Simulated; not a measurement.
# Geometry relaxation, with input and output: HfV2 (part 1 of 2)

The run: geometry relaxation of HfV2 (Fd-3m, 6 atoms in the cell). Method and program: DFT PBEsol, scalar-relativistic, plane waves, PAW, no spin polarisation.

The structure derives from an entry of the Crystallography Open Database. Figures and captions count atoms from 1; the log counts them from 0 in places.

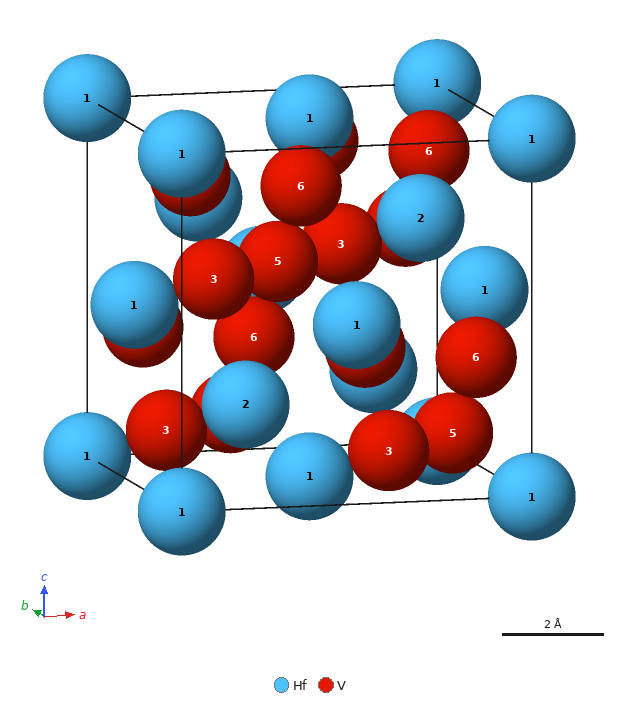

Figure 1. The starting structure (spheres-only view of the cell 4 times as large as that of the calculation, set on its symmetry axes, seen slightly off an axis; atoms are numbered from 1 in the order of the input). An atom can appear more than once, as a periodic image.

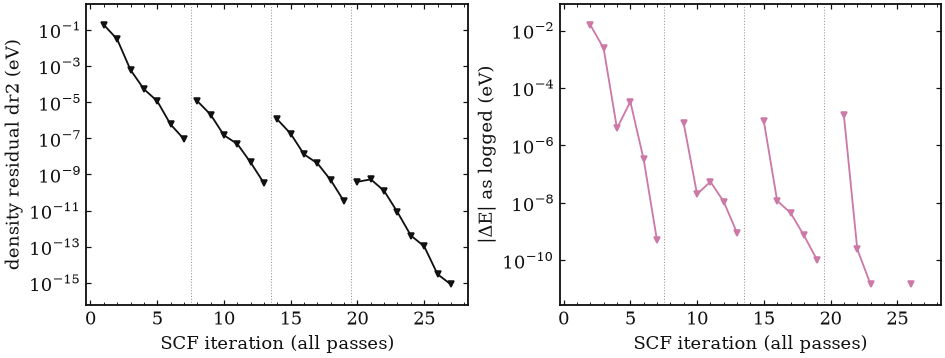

Figure 2. Convergence of the self-consistent field: density residual dr2 and size of the energy change against the SCF iteration. The dotted lines part the SCF passes of the relaxation: geometry steps, rejected trials and re-solves on a re-selected basis. The passes take 7, 6, 6 and 8 iterations.

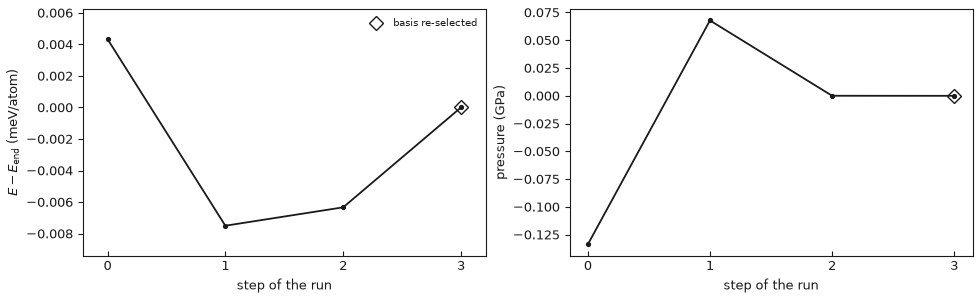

Figure 3. Progress of the relaxation, step by step (the first geometry is step 0 here and step 1 in the log). The energy falls by next to nothing (0.0 meV per atom) in 2 geometry steps. All forces vanish by symmetry, so only the cell relaxes. Pressure: −0.13 GPa at the start and 0.00 GPa at the end. No atom moves by more than 0.005 Å relative to the cell. A last SCF at the same geometry on a re-selected plane-wave basis shifts the energy by +0.0 meV per atom.

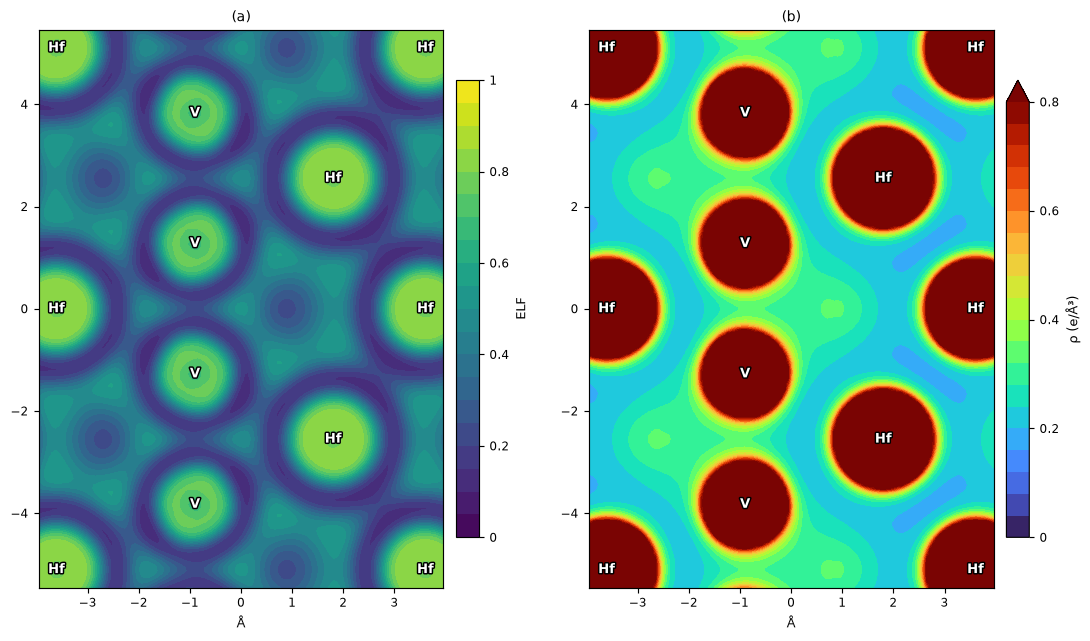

Figure 4. (a) electron localisation function; (b) valence pseudo-density on the (110) plane of the conventional cell. V–V (2.55 Å): the density is about 0.32 e/Å³ at the midpoint; the ELF is about 0.25 at the midpoint (no shared electron pair). Hf–V (2.99 Å): ρ at the midpoint is about 0.22 e/Å³; the ELF is about 0.25 at the midpoint (no localised pair between them). Hf–Hf (3.13 Å): ρ at the midpoint is about 0.19 e/Å³; the ELF is about 0.20 at the midpoint (no localised pair between them). Away from the nuclei the density in this plane falls to 0.19 e/Å³ at its lowest. 5. The strong features right at Hf and V lie inside the PAW spheres (semicore, d or f shells) and say nothing about bonding. Core electrons are frozen (PAW), so the fields are smoothed inside the atomic spheres.

The input that produced these results follows, with the program's output.

**The input**
```yaml
crystal:
  lattice:
    - [0.0, 3.6099683049, 3.6099683049]
    - [3.6099683049, 0.0, 3.6099683049]
    - [3.6099683049, 3.6099683049, 0.0]
  atoms:
    - { symbol: Hf, position: [0.0, 0.0, 0.0] }
    - { symbol: Hf, position: [0.25, 0.25, 0.25] }
    - { symbol: V, position: [0.625, 0.625, 0.625] }
    - { symbol: V, position: [0.125, 0.625, 0.625] }
    - { symbol: V, position: [0.625, 0.625, 0.125] }
    - { symbol: V, position: [0.625, 0.125, 0.625] }
basis:
  ecutwfc: 420
kpoints:
  mp_grid: { grid: [8, 8, 8] }
hamiltonian:
  xc: pbesol
scf:
  occupations: { method: gaussian, width: 0.1 }
output:
  forces: true
  stress: true
  eigenvalues: true
  write_density: true
  write_potential: true
  elf: true
  volumetric_format: npy
relax:
  adjacent_minimum: "off"
  f_tol: 0.005
  max_steps: 80
  cell: { stress_tol: 0.05 }
```

Command:
```bash
dft run input.yaml --threads 2 --pin off --max-ram 5120MiB --backend cpu --events-out ev --progress --plain --runs-dir out
```

**Output**
```
Engine: dft, x86_64-unknown-linux-gnu
Pseudopotentials: kind: paw
Pseudopotential: Hf, paw, valence charge 26, recommended cutoff 420 eV (normal), Hf.paw
Pseudopotential: V, paw, valence charge 13, recommended cutoff 420 eV (normal), V.paw
Functional definition: PBEsol
  exchange = pbesol_x
  correlation = pbesol_c
Crystal: 6 atoms, lattice volume = 94.089 Å³
Basis set: ecut = 420 eV, 1837 PW (Γ), exchange–correlation on 72×72×72 points (8 copies of the dense FFT grid, shifted against one another)
Bands: 63, of which v1, the nominal top of the filled ones, is band 52 counted from 1 (51 counted from 0)
Symmetry: 48 space group operations
Space group: Fd-3m (ITA 227), of the structure as read, at distance tolerance 4.5e-5 Å
k-points: 29 of 512
Non-local potential: Hf, projectors of the file, l = 0: 3, l = 1: 2, l = 2: 2, l = 3: 3
Non-local potential: V, projectors of the file, l = 0: 3, l = 1: 2, l = 2: 3, l = 3: 1
PAW form: soft (Blöchl's): semilocal exchange-correlation on the pseudo side does not see the compensation charge
PAW frozen core: Hf, regenerated for the run's functional, and the local potential with it (the file was generated under x = pbe(κ = 0.804, μ = 0.2195149727645171), c = pbe(β = 0.06672455060314922))
PAW frozen core: V, regenerated for the run's functional, and the local potential with it (the file was generated under x = pbe(κ = 0.804, μ = 0.2195149727645171), c = pbe(β = 0.06672455060314922))
PAW one-centre angular grid: Hf, 590 points (default); XC on 64 Gauss nodes
PAW one-centre angular grid: V, 590 points (default); XC on 64 Gauss nodes
Initial density: superposition of atomic densities (neutral atoms: chi_scale 0, normalization atom), corrected by the library's trained network
Initial wavefunctions: pseudopotential atomic-orbital guess
Functional: x = pbesol(κ = 0.804, μ = 0.12345679012345678), c = pbesol(β = 0.046)
SCF iter   1: F=—  HF=-42737.054431 eV  |F-HF|=—  |Δ(HF+E_count)|=         —  Δρ=1.13e-2  dr2=1.90e-1  ethr=1.77e-3  ⟨swp⟩=4.2  Hψ=5419  notcnv=0
preconditioner: auto → Kerker (q_TF=auto, 2.774 Å⁻¹)  [metal: Δε(μ)=0.007 eV  Ē_g=12.140 eV  σ=0.100 eV  W_gap=0.04  n_scr=26 (ndim 8)  ℏωp=31.6 eV  f_vac=0.000  D(μ)=13.07/eV (n_scr^D=180)]
SCF iter   2: F=—  HF=-42737.038618 eV  |F-HF|=—  |Δ(HF+E_count)|=   1.58e-2  Δρ=4.49e-3  dr2=3.03e-2  ethr=1.83e-4  ⟨swp⟩=2.0  Hψ=2281  notcnv=0  defer=87
SCF iter   3: F=—  HF=-42737.036211 eV  |F-HF|=—  |Δ(HF+E_count)|=   2.41e-3  Δρ=8.77e-4  dr2=6.10e-4  ethr=2.91e-5  ⟨swp⟩=2.0  Hψ=2026  notcnv=0  defer=87
SCF iter   4: F=—  HF=-42737.036215 eV  |F-HF|=—  |Δ(HF+E_count)|=   3.93e-6  Δρ=2.20e-4  dr2=5.32e-5  ethr=5.86e-7  ⟨swp⟩=2.0  Hψ=2550  notcnv=0  defer=87
SCF iter   5: F=—  HF=-42737.036182 eV  |F-HF|=—  |Δ(HF+E_count)|=   3.36e-5  Δρ=1.24e-4  dr2=1.15e-5  ethr=5.11e-8  ⟨swp⟩=2.6  Hψ=3241  notcnv=0  defer=87
SCF iter   6: F=—  HF=-42737.036181 eV  |F-HF|=—  |Δ(HF+E_count)|=   3.28e-7  Δρ=3.61e-5  dr2=5.92e-7  ethr=1.11e-8  ⟨swp⟩=2.2  Hψ=2800  notcnv=0  defer=87
SCF iter   7: F=-42737.036181 eV  HF=-42737.036181 eV  |F-HF|=5.83e-8  |Δ(HF+E_count)|=  4.95e-10  Δρ=1.13e-5  dr2=9.10e-8  ethr=9.62e-11  ⟨swp⟩=12.1  Hψ=12849  notcnv=0
SCF 1 converged in 7 iterations: F = -42737.036181 eV  dr2 = 9.10e-8
  Residual-converged pass: ⟨swp⟩=1.0  Hψ=1944  notcnv=0  max |occ|·‖R‖ = 7.1e-9 eV (tolerance 1.0e-8 eV)  dr2=9.10e-8  dr2_onsite=4.29e-8  max |Δocc| = 9.4e-11
  greatest PAW one-centre occupation: 1.000 electrons in one spin orbital (limit 2), on the V atom at site 5 (counted from 0), in its partial waves of l = 0
relax step   1: F+E_penalty+E_count = -42737.03618117 eV  Δ(F+E_penalty+E_count) = +0.000e0 eV  max|allowed force component| = 1.735e-18 eV/Å  Δτ_max = 0.0000 Å  P = -0.134 GPa  Ω = 94.089 Å³  (7 SCF iters, dr2 threshold 1.00e-7 eV, accepted)
Crystal: 6 atoms, lattice volume = 93.968 Å³
Initial density: handed on by an earlier stage of this run
Initial wavefunctions: those handed on with the density
iter 1 solved again at ethr=9.54e-9 eV; its pass at ethr=3.10e-3 eV (dr2=9.92e-6 eV) is discarded
SCF iter   1: F=—  HF=-42737.036246 eV  |F-HF|=—  |Δ(HF+E_count)|=         —  Δρ=1.06e-4  dr2=1.16e-5  ethr=9.54e-9  ⟨swp⟩=2.0  Hψ=7611  notcnv=0
preconditioner: auto → Kerker (q_TF=auto, 2.775 Å⁻¹)  [metal: Δε(μ)=0.027 eV  Ē_g=12.090 eV  σ=0.100 eV  W_gap=0.15  n_scr=26 (ndim 8)  ℏωp=31.6 eV  f_vac=0.000  D(μ)=13.11/eV (n_scr^D=180)]
SCF iter   2: F=—  HF=-42737.036252 eV  |F-HF|=—  |Δ(HF+E_count)|=   5.90e-6  Δρ=4.64e-5  dr2=2.05e-6  ethr=9.54e-9  ⟨swp⟩=2.2  Hψ=2334  notcnv=0
SCF iter   3: F=—  HF=-42737.036252 eV  |F-HF|=—  |Δ(HF+E_count)|=   2.02e-8  Δρ=1.51e-5  dr2=1.47e-7  ethr=1.97e-9  ⟨swp⟩=2.0  Hψ=2633  notcnv=0
SCF iter   4: F=—  HF=-42737.036252 eV  |F-HF|=—  |Δ(HF+E_count)|=   5.51e-8  Δρ=7.94e-6  dr2=4.91e-8  ethr=1.42e-10  ⟨swp⟩=2.0  Hψ=3217  notcnv=0
iter 5 did not close the SCF: its close was put off for the readings that it lacked (scf_convergence_deferred on its scf_iter line)
SCF iter   5: F=-42737.036252 eV  HF=-42737.036252 eV  |F-HF|=2.56e-9  |Δ(HF+E_count)|=   1.10e-8  Δρ=2.20e-6  dr2=4.61e-9  ethr=4.72e-11  ⟨swp⟩=2.4  Hψ=2902  notcnv=0
SCF iter   6: F=-42737.036252 eV  HF=-42737.036252 eV  |F-HF|=2.04e-10  |Δ(HF+E_count)|=  8.88e-10  Δρ=6.40e-7  dr2=3.27e-10  ethr=4.43e-12  ⟨swp⟩=4.5  Hψ=9675  notcnv=0
SCF 2 converged in 6 iterations: F = -42737.036252 eV  dr2 = 3.27e-10
  greatest PAW one-centre occupation: 1.000 electrons in one spin orbital (limit 2), on the V atom at site 4 (counted from 0), in its partial waves of l = 0
relax step   2: F+E_penalty+E_count = -42737.03625163 eV  Δ(F+E_penalty+E_count) = -7.045e-5 eV  max|allowed force component| = 9.252e-18 eV/Å  Δτ_max = 0.0000 Å  P = +0.068 GPa  Ω = 93.968 Å³  energy of the carried Pulay correction = +4.540e-5 eV  (6 SCF iters, dr2 threshold 4.47e-8 eV, accepted)
Crystal: 6 atoms, lattice volume = 94.009 Å³
iter 1 solved again at ethr=8.94e-10 eV; its pass at ethr=3.10e-3 eV (dr2=9.30e-7 eV) is discarded
SCF iter   1: F=—  HF=-42737.036238 eV  |F-HF|=—  |Δ(HF+E_count)|=         —  Δρ=3.28e-5  dr2=1.11e-6  ethr=8.94e-10  ⟨swp⟩=2.0  Hψ=7591  notcnv=0
preconditioner: auto → Kerker (q_TF=auto, 2.775 Å⁻¹)  [metal: Δε(μ)=0.027 eV  Ē_g=12.090 eV  σ=0.100 eV  W_gap=0.15  n_scr=26 (ndim 8)  ℏωp=31.6 eV  f_vac=0.000  D(μ)=13.13/eV (n_scr^D=180)]
SCF iter   2: F=—  HF=-42737.036245 eV  |F-HF|=—  |Δ(HF+E_count)|=   7.04e-6  Δρ=1.42e-5  dr2=1.79e-7  ethr=8.94e-10  ⟨swp⟩=2.0  Hψ=2135  notcnv=0
SCF iter   3: F=—  HF=-42737.036245 eV  |F-HF|=—  |Δ(HF+E_count)|=   1.19e-8  Δρ=4.43e-6  dr2=1.29e-8  ethr=1.72e-10  ⟨swp⟩=2.0  Hψ=2636  notcnv=0
iter 4 did not close the SCF: its close was put off for the readings that it lacked (scf_convergence_deferred on its scf_iter line)
SCF iter   4: F=-42737.036245 eV  HF=-42737.036245 eV  |F-HF|=2.46e-9  |Δ(HF+E_count)|=   4.53e-9  Δρ=2.46e-6  dr2=4.16e-9  ethr=1.24e-11  ⟨swp⟩=2.0  Hψ=3213  notcnv=0
iter 5 did not close the SCF: its close was put off for the readings that it lacked (scf_convergence_deferred on its scf_iter line)
SCF iter   5: F=-42737.036245 eV  HF=-42737.036245 eV  |F-HF|=2.69e-10  |Δ(HF+E_count)|=  7.49e-10  Δρ=7.71e-7  dr2=4.86e-10  ethr=4.00e-12  ⟨swp⟩=2.0  Hψ=2298  notcnv=0
SCF iter   6: F=-42737.036245 eV  HF=-42737.036245 eV  |F-HF|=7.28e-12  |Δ(HF+E_count)|=  1.02e-10  Δρ=1.97e-7  dr2=3.23e-11  ethr=1.00e-12  ⟨swp⟩=4.3  Hψ=8584  notcnv=0
SCF 3 converged in 6 iterations: F = -42737.036245 eV  dr2 = 3.23e-11
  greatest PAW one-centre occupation: 1.000 electrons in one spin orbital (limit 2), on the V atom at site 3 (counted from 0), in its partial waves of l = 0
relax step   3: F+E_penalty+E_count = -42737.03624500 eV  Δ(F+E_penalty+E_count) = +6.622e-6 eV  max|allowed force component| = 1.850e-17 eV/Å  Δτ_max = 0.0000 Å  P = +0.000 GPa  Ω = 94.009 Å³  energy of the carried Pulay correction = +3.013e-5 eV  (6 SCF iters, accepted)
Initial wavefunctions: pseudopotential atomic-orbital guess (no wavefunctions were taken with the density)
iter 1 solved again at ethr=6.13e-8 eV; its pass at ethr=3.10e-3 eV (dr2=6.37e-5 eV) is discarded
```

A run of the PBEsol cell relaxation behind this (6 atoms in its input) took 13 s of wall time on 2 threads of Intel Xeon 6975P-C (Granite Rapids), with a peak memory of 0.57 GiB. The host was shared, so the time is rough. The program was a development build.
